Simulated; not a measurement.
# CO2 (Cmce): what size, symmetry and threads cost in G0W0, part 2 of 2

Wanted: scaling of time and memory of G0W0 for CO2 (Cmce), at one physical accuracy.

G0W0 on LDA, plane waves, PAW. Known limits of the many-body steps: not at the basis limit; coarse k mesh.

So far. Step 7 (8 threads, 4×4×2 mesh): Against the run with 4×4×2 mesh, 87 empty bands, screening to 60 eV, the gap moves by +0.000 eV. Step 8 (12 atoms (2×1×1 cells), 2×4×2 mesh): The gap on the mesh goes from 6.37 eV to 9.97 eV, a correction of +3.60 eV. Between the two edge states, bare exchange in place of the xc potential would open the gap by 10.32 eV, and correlation takes back 6.72 eV.

## Step 9: 24 atoms (2×2×1 cells), 2×2×2 mesh

input.yaml

```yaml
crystal:
  lattice:
    - [5.27182246, -4.77475624, 0.0]
    - [5.27182246, 4.77475624, 0.0]
    - [0.0, 0.0, 6.58717491]
  atoms:
    - { symbol: C, position: [0.0, 0.0, 0.0] }
    - { symbol: C, position: [0.25, 0.25, 0.5] }
    - { symbol: O, position: [0.4026318962, 0.0973681038, 0.8944082801] }
    - { symbol: O, position: [0.0973681038, 0.4026318962, 0.1055917199] }
    - { symbol: O, position: [0.3473681038, 0.1526318962, 0.3944082801] }
    - { symbol: O, position: [0.1526318962, 0.3473681038, 0.6055917199] }
    - { symbol: C, position: [0.0, 0.5, 0.0] }
    - { symbol: C, position: [0.25, 0.75, 0.5] }
    - { symbol: O, position: [0.4026318962, 0.5973681038, 0.8944082801] }
    - { symbol: O, position: [0.0973681038, 0.9026318962, 0.1055917199] }
    - { symbol: O, position: [0.3473681038, 0.6526318962, 0.3944082801] }
    - { symbol: O, position: [0.1526318962, 0.8473681038, 0.6055917199] }
    - { symbol: C, position: [0.5, 0.0, 0.0] }
    - { symbol: C, position: [0.75, 0.25, 0.5] }
    - { symbol: O, position: [0.9026318962, 0.0973681038, 0.8944082801] }
    - { symbol: O, position: [0.5973681038, 0.4026318962, 0.1055917199] }
    - { symbol: O, position: [0.8473681038, 0.1526318962, 0.3944082801] }
    - { symbol: O, position: [0.6526318962, 0.3473681038, 0.6055917199] }
    - { symbol: C, position: [0.5, 0.5, 0.0] }
    - { symbol: C, position: [0.75, 0.75, 0.5] }
    - { symbol: O, position: [0.9026318962, 0.5973681038, 0.8944082801] }
    - { symbol: O, position: [0.5973681038, 0.9026318962, 0.1055917199] }
    - { symbol: O, position: [0.8473681038, 0.6526318962, 0.3944082801] }
    - { symbol: O, position: [0.6526318962, 0.8473681038, 0.6055917199] }
kpoints:
  mp_grid: { grid: [2, 2, 2] }
hamiltonian:
  xc: lda
scf:
  occupations: { method: fixed }
gw:
  n_empty_bands: 348
  ecut_chi: 60.0
  qp_bands: [v1, c1]
  qp_kpoints: band_edges
  screening: { model: contour_deformation }
```

Run with:

```
dft run input.yaml --threads 16 --pin off --max-ram 36864MiB --backend cpu --events-out ev --progress --plain --runs-dir out
```

Numbers of over 12 decimals in the logs are rounded to 6 here.

Output:

```text
[...]
Crystal: 24 atoms, lattice volume = 331.620 Å³
Basis set: ecut = 420 eV, 6461 PW (Γ)
Bands: 88, of which v1, the nominal top of the filled ones, is band 64 counted from 1 (63 counted from 0)
Symmetry: 32 space group operations
[...]
k-points: 6 of 8
[...]
3    64     -2.0780   -25.8688     3.5187   -20.6466  0.8234    -3.8033    -3.7815  root
     3    65      5.8693   -10.4696    -2.9975   -16.9468  0.8508     9.4286     9.3490  root
     4    64     -2.0451   -26.0379     3.5350   -20.8013  0.8232    -3.7684    -3.7467  root
     4    65      5.9662    -7.1262    -3.3971   -13.2065  0.8705     8.6939     8.6494  root
     5    64     -2.1641   -25.8207     3.5372   -20.5482  0.8232    -3.9223    -3.8993  root
     5    65      6.1939    -9.7211    -3.2078   -16.3781  0.8529     9.7252     9.6432  root
[key lines of the parts left out:]
SCF converged after 7 iterations
Free energy (F): -10815.918641 eV
Fermi energy:    -1.760226 eV
```

It took 21 s on 16 threads of Arm Neoverse V2, shared host; peak memory 3.5 GiB.

Numbers from this step:

```
bands summed                                 : 412
RPA ε∞ on this mesh (eigenvalues)            : 1.728, 2.015, 2.211
plane waves in the screening matrix          : 357
G0W0 gap on the mesh                         : 9.974 eV
k of the valence top                         : 0, 0, 0
k of the conduction bottom                   : 0, 0, 0
starting gap on the mesh                     : 6.375 eV
least direct G0W0 gap on the computed points : 9.974 eV
```

The gap on the mesh goes from 6.37 eV to 9.97 eV, a correction of +3.60 eV. Between the two edge states, bare exchange in place of the xc potential would open the gap by 10.32 eV, and correlation takes back 6.72 eV.

## Step 10: 48 atoms (2×2×2 cells), 2×2×1 mesh

input.yaml

```yaml
crystal:
  lattice:
    - [5.27182246, -4.77475624, 0.0]
    - [5.27182246, 4.77475624, 0.0]
    - [0.0, 0.0, 13.17434982]
  atoms:
    - { symbol: C, position: [0.0, 0.0, 0.0] }
    - { symbol: C, position: [0.25, 0.25, 0.25] }
    - { symbol: O, position: [0.4026318962, 0.0973681038, 0.44720414] }
    - { symbol: O, position: [0.0973681038, 0.4026318962, 0.05279586] }
    - { symbol: O, position: [0.3473681038, 0.1526318962, 0.19720414] }
    - { symbol: O, position: [0.1526318962, 0.3473681038, 0.30279586] }
    - { symbol: C, position: [0.0, 0.0, 0.5] }
    - { symbol: C, position: [0.25, 0.25, 0.75] }
    - { symbol: O, position: [0.4026318962, 0.0973681038, 0.94720414] }
    - { symbol: O, position: [0.0973681038, 0.4026318962, 0.55279586] }
    - { symbol: O, position: [0.3473681038, 0.1526318962, 0.69720414] }
    - { symbol: O, position: [0.1526318962, 0.3473681038, 0.80279586] }
    - { symbol: C, position: [0.0, 0.5, 0.0] }
    - { symbol: C, position: [0.25, 0.75, 0.25] }
    - { symbol: O, position: [0.4026318962, 0.5973681038, 0.44720414] }
    - { symbol: O, position: [0.0973681038, 0.9026318962, 0.05279586] }
    - { symbol: O, position: [0.3473681038, 0.6526318962, 0.19720414] }
    - { symbol: O, position: [0.1526318962, 0.8473681038, 0.30279586] }
    - { symbol: C, position: [0.0, 0.5, 0.5] }
    - { symbol: C, position: [0.25, 0.75, 0.75] }
    - { symbol: O, position: [0.4026318962, 0.5973681038, 0.94720414] }
    - { symbol: O, position: [0.0973681038, 0.9026318962, 0.55279586] }
    - { symbol: O, position: [0.3473681038, 0.6526318962, 0.69720414] }
    - { symbol: O, position: [0.1526318962, 0.8473681038, 0.80279586] }
    - { symbol: C, position: [0.5, 0.0, 0.0] }
    - { symbol: C, position: [0.75, 0.25, 0.25] }
    - { symbol: O, position: [0.9026318962, 0.0973681038, 0.44720414] }
    - { symbol: O, position: [0.5973681038, 0.4026318962, 0.05279586] }
    - { symbol: O, position: [0.8473681038, 0.1526318962, 0.19720414] }
    - { symbol: O, position: [0.6526318962, 0.3473681038, 0.30279586] }
    - { symbol: C, position: [0.5, 0.0, 0.5] }
    - { symbol: C, position: [0.75, 0.25, 0.75] }
    - { symbol: O, position: [0.9026318962, 0.0973681038, 0.94720414] }
    - { symbol: O, position: [0.5973681038, 0.4026318962, 0.55279586] }
    - { symbol: O, position: [0.8473681038, 0.1526318962, 0.69720414] }
    - { symbol: O, position: [0.6526318962, 0.3473681038, 0.80279586] }
    - { symbol: C, position: [0.5, 0.5, 0.0] }
    - { symbol: C, position: [0.75, 0.75, 0.25] }
    - { symbol: O, position: [0.9026318962, 0.5973681038, 0.44720414] }
    - { symbol: O, position: [0.5973681038, 0.9026318962, 0.05279586] }
    - { symbol: O, position: [0.8473681038, 0.6526318962, 0.19720414] }
    - { symbol: O, position: [0.6526318962, 0.8473681038, 0.30279586] }
    - { symbol: C, position: [0.5, 0.5, 0.5] }
    - { symbol: C, position: [0.75, 0.75, 0.75] }
    - { symbol: O, position: [0.9026318962, 0.5973681038, 0.94720414] }
    - { symbol: O, position: [0.5973681038, 0.9026318962, 0.55279586] }
    - { symbol: O, position: [0.8473681038, 0.6526318962, 0.69720414] }
    - { symbol: O, position: [0.6526318962, 0.8473681038, 0.80279586] }
kpoints:
  mp_grid: { grid: [2, 2, 1] }
hamiltonian:
  xc: lda
scf:
  occupations: { method: fixed }
gw:
  n_empty_bands: 696
  ecut_chi: 60.0
  qp_bands: [v1, c1]
  qp_kpoints: band_edges
  screening: { model: contour_deformation }
```

Output:

```text
[...]
Crystal: 48 atoms, lattice volume = 663.241 Å³
Basis set: ecut = 420 eV, 12955 PW (Γ)
Bands: 176, of which v1, the nominal top of the filled ones, is band 128 counted from 1 (127 counted from 0)
Symmetry: 64 space group operations
[...]
k-points: 3 of 4
[...]
0   128     -1.7602   -26.3096     3.4970   -21.1845  0.8237    -3.4075    -3.3884  root
     0   129      4.6146    -6.4086    -3.2248   -11.6045  0.8822     6.6064     6.5857  root
     1   128     -1.9861   -26.0110     3.5127   -20.8181  0.8235    -3.6872    -3.6663  root
     1   129      5.5672    -6.8950    -3.2749   -12.4474  0.8760     7.8747     7.8447  root
     2   128     -2.0451   -26.0379     3.5350   -20.8013  0.8232    -3.7683    -3.7466  root
     2   129      5.9662    -7.1262    -3.3970   -13.2065  0.8705     8.6940     8.6495  root
[key lines of the parts left out:]
SCF converged after 7 iterations
Free energy (F): -21631.837283 eV
Fermi energy:    -1.760225 eV
```

Run time: 59 s. Hardware: 16 threads; peak memory 7.1 GiB.

This step gave:

```
bands summed                                 : 824
RPA ε∞ on this mesh (eigenvalues)            : 1.728, 2.015, 2.211
plane waves in the screening matrix          : 717
G0W0 gap on the mesh                         : 9.974 eV
k of the valence top                         : 0, 0, 0
k of the conduction bottom                   : 0, 0, 0
starting gap on the mesh                     : 6.375 eV
least direct G0W0 gap on the computed points : 9.974 eV
```

The gap on the mesh goes from 6.37 eV to 9.97 eV, a correction of +3.60 eV. Between the two edge states, bare exchange in place of the xc potential would open the gap by 10.32 eV, and correlation takes back 6.72 eV.

## Step 11: 96 atoms (4×2×2 cells), 1×2×1 mesh

input.yaml

```yaml
crystal:
  lattice:
    - [10.54364492, -9.54951248, 0.0]
    - [5.27182246, 4.77475624, 0.0]
    - [0.0, 0.0, 13.17434982]
  atoms:
    - { symbol: C, position: [0.0, 0.0, 0.0] }
    - { symbol: C, position: [0.125, 0.25, 0.25] }
    - { symbol: O, position: [0.2013159481, 0.0973681038, 0.44720414] }
    - { symbol: O, position: [0.0486840519, 0.4026318962, 0.05279586] }
    - { symbol: O, position: [0.1736840519, 0.1526318962, 0.19720414] }
    - { symbol: O, position: [0.0763159481, 0.3473681038, 0.30279586] }
    - { symbol: C, position: [0.0, 0.0, 0.5] }
    - { symbol: C, position: [0.125, 0.25, 0.75] }
    - { symbol: O, position: [0.2013159481, 0.0973681038, 0.94720414] }
    - { symbol: O, position: [0.0486840519, 0.4026318962, 0.55279586] }
    - { symbol: O, position: [0.1736840519, 0.1526318962, 0.69720414] }
    - { symbol: O, position: [0.0763159481, 0.3473681038, 0.80279586] }
    - { symbol: C, position: [0.0, 0.5, 0.0] }
    - { symbol: C, position: [0.125, 0.75, 0.25] }
    - { symbol: O, position: [0.2013159481, 0.5973681038, 0.44720414] }
    - { symbol: O, position: [0.0486840519, 0.9026318962, 0.05279586] }
    - { symbol: O, position: [0.1736840519, 0.6526318962, 0.19720414] }
    - { symbol: O, position: [0.0763159481, 0.8473681038, 0.30279586] }
    - { symbol: C, position: [0.0, 0.5, 0.5] }
    - { symbol: C, position: [0.125, 0.75, 0.75] }
    - { symbol: O, position: [0.2013159481, 0.5973681038, 0.94720414] }
    - { symbol: O, position: [0.0486840519, 0.9026318962, 0.55279586] }
    - { symbol: O, position: [0.1736840519, 0.6526318962, 0.69720414] }
    - { symbol: O, position: [0.0763159481, 0.8473681038, 0.80279586] }
    - { symbol: C, position: [0.25, 0.0, 0.0] }
    - { symbol: C, position: [0.375, 0.25, 0.25] }
    - { symbol: O, position: [0.4513159481, 0.0973681038, 0.44720414] }
    - { symbol: O, position: [0.2986840519, 0.4026318962, 0.05279586] }
    - { symbol: O, position: [0.4236840519, 0.1526318962, 0.19720414] }
    - { symbol: O, position: [0.3263159481, 0.3473681038, 0.30279586] }
[... 60 atom lines left out ...]
    - { symbol: C, position: [0.75, 0.5, 0.5] }
    - { symbol: C, position: [0.875, 0.75, 0.75] }
    - { symbol: O, position: [0.9513159481, 0.5973681038, 0.94720414] }
    - { symbol: O, position: [0.7986840519, 0.9026318962, 0.55279586] }
    - { symbol: O, position: [0.9236840519, 0.6526318962, 0.69720414] }
    - { symbol: O, position: [0.8263159481, 0.8473681038, 0.80279586] }
kpoints:
  mp_grid: { grid: [1, 2, 1] }
hamiltonian:
  xc: lda
scf:
  occupations: { method: fixed }
gw:
  n_empty_bands: 1392
  ecut_chi: 60.0
  qp_bands: [v1, c1]
  qp_kpoints: band_edges
  screening: { model: contour_deformation }
```

Output:

```text
[...]
Crystal: 96 atoms, lattice volume = 1326.481 Å³
Basis set: ecut = 420 eV, 25917 PW (Γ)
Bands: 352, of which v1, the nominal top of the filled ones, is band 256 counted from 1 (255 counted from 0)
Symmetry: 64 space group operations
[...]
k-points: 2
[...]
k-point 1: bands = [... 252 lower, -2.0451, -2.0451, -1.9861, -1.9861, 5.5672, 5.5672, 5.5933, 5.5933, ... 92 higher]
[...]
0   256     -1.7602   -26.3096     3.4968   -21.1845  0.8237    -3.4077    -3.3886  root
     0   257      4.6146    -6.4086    -3.2248   -11.6045  0.8822     6.6064     6.5857  root
     1   256     -1.9861   -26.0110     3.5125   -20.8181  0.8235    -3.6874    -3.6665  root
     1   257      5.5672    -6.8950    -3.2749   -12.4474  0.8760     7.8746     7.8446  root
[key lines of the parts left out:]
SCF converged after 7 iterations
Free energy (F): -43263.674566 eV
Fermi energy:    -1.760222 eV
```

The job ended after 5.4 min (16 threads; peak memory 21 GiB; 68 min of CPU time).

Numbers from this step:

```
bands summed                                 : 1648
RPA ε∞ on this mesh (eigenvalues)            : 1.728, 2.015, 2.211
plane waves in the screening matrix          : 1423
G0W0 gap on the mesh                         : 9.974 eV
k of the valence top                         : 0, 0, 0
k of the conduction bottom                   : 0, 0, 0
starting gap on the mesh                     : 6.375 eV
least direct G0W0 gap on the computed points : 9.974 eV
```

The gap on the mesh goes from 6.37 eV to 9.97 eV, a correction of +3.60 eV. Between the two edge states, bare exchange in place of the xc potential would open the gap by 10.32 eV, and correlation takes back 6.72 eV.

## Step 12: 192 atoms (4×4×2 cells), 1×1×1 mesh

input.yaml

```yaml
crystal:
  lattice:
    - [10.54364492, -9.54951248, 0.0]
    - [10.54364492, 9.54951248, 0.0]
    - [0.0, 0.0, 13.17434982]
  atoms:
    - { symbol: C, position: [0.0, 0.0, 0.0] }
    - { symbol: C, position: [0.125, 0.125, 0.25] }
    - { symbol: O, position: [0.2013159481, 0.0486840519, 0.44720414] }
    - { symbol: O, position: [0.0486840519, 0.2013159481, 0.05279586] }
    - { symbol: O, position: [0.1736840519, 0.0763159481, 0.19720414] }
    - { symbol: O, position: [0.0763159481, 0.1736840519, 0.30279586] }
    - { symbol: C, position: [0.0, 0.0, 0.5] }
    - { symbol: C, position: [0.125, 0.125, 0.75] }
    - { symbol: O, position: [0.2013159481, 0.0486840519, 0.94720414] }
    - { symbol: O, position: [0.0486840519, 0.2013159481, 0.55279586] }
    - { symbol: O, position: [0.1736840519, 0.0763159481, 0.69720414] }
    - { symbol: O, position: [0.0763159481, 0.1736840519, 0.80279586] }
    - { symbol: C, position: [0.0, 0.25, 0.0] }
    - { symbol: C, position: [0.125, 0.375, 0.25] }
    - { symbol: O, position: [0.2013159481, 0.2986840519, 0.44720414] }
    - { symbol: O, position: [0.0486840519, 0.4513159481, 0.05279586] }
    - { symbol: O, position: [0.1736840519, 0.3263159481, 0.19720414] }
    - { symbol: O, position: [0.0763159481, 0.4236840519, 0.30279586] }
    - { symbol: C, position: [0.0, 0.25, 0.5] }
    - { symbol: C, position: [0.125, 0.375, 0.75] }
    - { symbol: O, position: [0.2013159481, 0.2986840519, 0.94720414] }
    - { symbol: O, position: [0.0486840519, 0.4513159481, 0.55279586] }
    - { symbol: O, position: [0.1736840519, 0.3263159481, 0.69720414] }
    - { symbol: O, position: [0.0763159481, 0.4236840519, 0.80279586] }
    - { symbol: C, position: [0.0, 0.5, 0.0] }
    - { symbol: C, position: [0.125, 0.625, 0.25] }
    - { symbol: O, position: [0.2013159481, 0.5486840519, 0.44720414] }
    - { symbol: O, position: [0.0486840519, 0.7013159481, 0.05279586] }
    - { symbol: O, position: [0.1736840519, 0.5763159481, 0.19720414] }
    - { symbol: O, position: [0.0763159481, 0.6736840519, 0.30279586] }
[... 156 atom lines left out ...]
    - { symbol: C, position: [0.75, 0.75, 0.5] }
    - { symbol: C, position: [0.875, 0.875, 0.75] }
    - { symbol: O, position: [0.9513159481, 0.7986840519, 0.94720414] }
    - { symbol: O, position: [0.7986840519, 0.9513159481, 0.55279586] }
    - { symbol: O, position: [0.9236840519, 0.8263159481, 0.69720414] }
    - { symbol: O, position: [0.8263159481, 0.9236840519, 0.80279586] }
kpoints:
  mp_grid: { grid: [1, 1, 1] }
hamiltonian:
  xc: lda
scf:
  occupations: { method: fixed }
gw:
  n_empty_bands: 2784
  ecut_chi: 60.0
  qp_bands: [v1, c1]
  qp_kpoints: band_edges
  screening: { model: contour_deformation }
```

Output:

```text
[...]
Crystal: 192 atoms, lattice volume = 2652.963 Å³
Basis set: ecut = 420 eV, 51881 PW (Γ)
Bands: 704, of which v1, the nominal top of the filled ones, is band 512 counted from 1 (511 counted from 0)
Symmetry: 256 space group operations
[...]
k-points: 1
[...]
--- Band table (eV) ---
  k-point 0: bands = [... 508 lower, -1.9861, -1.9861, -1.9861, -1.7602, 4.6146, 5.2970, 5.5672, 5.5672, ... 188 higher]
[...]
gw.qp_kpoints: band_edges: 1 of 1 stored k-point solved, in 1 pass; an edge of the gap read off the rows below is read off those points alone
[...]
0   512     -1.7602   -26.3096     3.4970   -21.1845  0.8237    -3.4075    -3.3883  root
     0   513      4.6146    -6.4086    -3.2248   -11.6045  0.8822     6.6064     6.5857  root
[key lines of the parts left out:]
SCF converged after 7 iterations
Free energy (F): -86527.349131 eV
Fermi energy:    -1.760223 eV
```

Run time: 15 min. Hardware: 16 threads; peak memory 29 GiB; 3.9 h of CPU time.

This step gave:

```
bands summed                                 : 3296
RPA ε∞ on this mesh (eigenvalues)            : 1.728, 2.015, 2.211
plane waves in the screening matrix          : 2797
G0W0 gap on the mesh                         : 9.974 eV
k of the valence top                         : 0, 0, 0
k of the conduction bottom                   : 0, 0, 0
starting gap on the mesh                     : 6.375 eV
least direct G0W0 gap on the computed points : 9.974 eV
```

The gap on the mesh goes from 6.37 eV to 9.97 eV, a correction of +3.60 eV. Between the two edge states, bare exchange in place of the xc potential would open the gap by 10.32 eV, and correlation takes back 6.72 eV.

## Step 13: The runs together

A supercell on the folded mesh samples the same points as the primitive cell, so the gap should stay. Times are wall times on shared hardware, named with each run.

```tsv
run	mesh	irreducible k	bands	screening plane waves	threads	gap (eV)	time	CPU time	host memory (GiB)
6 atoms (1×1×1 cells)	4×4×2	14	103	89	16	9.974	3 s	31 s	0.66
no symmetry	4×4×2	20	103	89	16	9.974	6 s	66 s	1.1
1 thread	4×4×2	14	103	89	1	9.974	21 s	21 s	0.31
2 threads	4×4×2	14	103	89	2	9.974	11 s	22 s	0.32
4 threads	4×4×2	14	103	89	4	9.974	6.4 s	23 s	0.38
8 threads	4×4×2	14	103	89	8	9.974	3.9 s	25 s	0.49
12 atoms (2×1×1 cells)	2×4×2	12	206	181	16	9.974	8.6 s	1.9 min	1.7
24 atoms (2×2×1 cells)	2×2×2	6	412	357	16	9.974	21 s	4.7 min	3.5
48 atoms (2×2×2 cells)	2×2×1	3	824	717	16	9.974	59 s	13 min	7.1
96 atoms (4×2×2 cells)	1×2×1	2	1648	1423	16	9.974	5.4 min	68 min	21
192 atoms (4×4×2 cells)	1×1×1	1	3296	2797	16	9.974	15 min	3.9 h	29
```

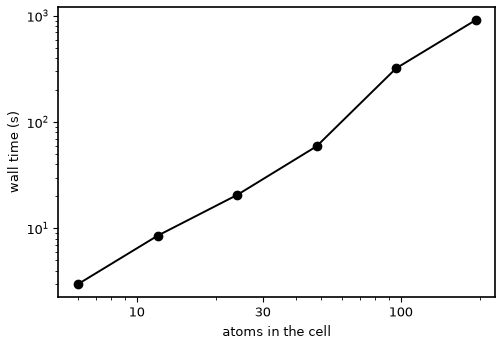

Wall time against the size of the cell.

## Step 14: Summary of results

```yaml
6_atoms_1x1x1_cells: 3 s, gap 9.97 eV
no_symmetry: 6 s, gap 9.97 eV
1_thread: 21 s, gap 9.97 eV
2_threads: 11 s, gap 9.97 eV
4_threads: 6.4 s, gap 9.97 eV
8_threads: 3.9 s, gap 9.97 eV
12_atoms_2x1x1_cells: 8.6 s, gap 9.97 eV
24_atoms_2x2x1_cells: 21 s, gap 9.97 eV
48_atoms_2x2x2_cells: 59 s, gap 9.97 eV
96_atoms_4x2x2_cells: 5.4 min, gap 9.97 eV
192_atoms_4x4x2_cells: 15 min, gap 9.97 eV
```

What this shows: From 6 to 192 atoms the gap stays within 0.001 eV, while the time grows 304-fold. Over the last step it grows as about the power 1.5 of the size; fewer k points offset part of the fourth-power cost of the screening. Without symmetry the mesh holds 20 points in place of 14, the run takes 2.0 times as long and the gap changes by +0.0001 eV. Going from 1 to 16 threads speeds the run 7.1-fold, an efficiency of about 44 %. The host was shared, so single times are good to a factor of about two.

[Paths, hosts, dates, memory and timing lines, banners, echoed tables and standing remarks are left out of the program output.]

[Logs are printed without paths, hosts, clocks, repeated set-up lines and the standing remarks that a program may print on its own settings, such as how far it seeks lower states.]

[Runs of the session that timed out or met a known fault of the program may be left out.]

[Cells called generated may have been cut or substituted from an entry of the Crystallography Open Database or the Materials Project.]

[Hosts, paths, dates, database ids (printed as entryN), source tags and the programs' standing remarks are cut or masked in the printed files.]
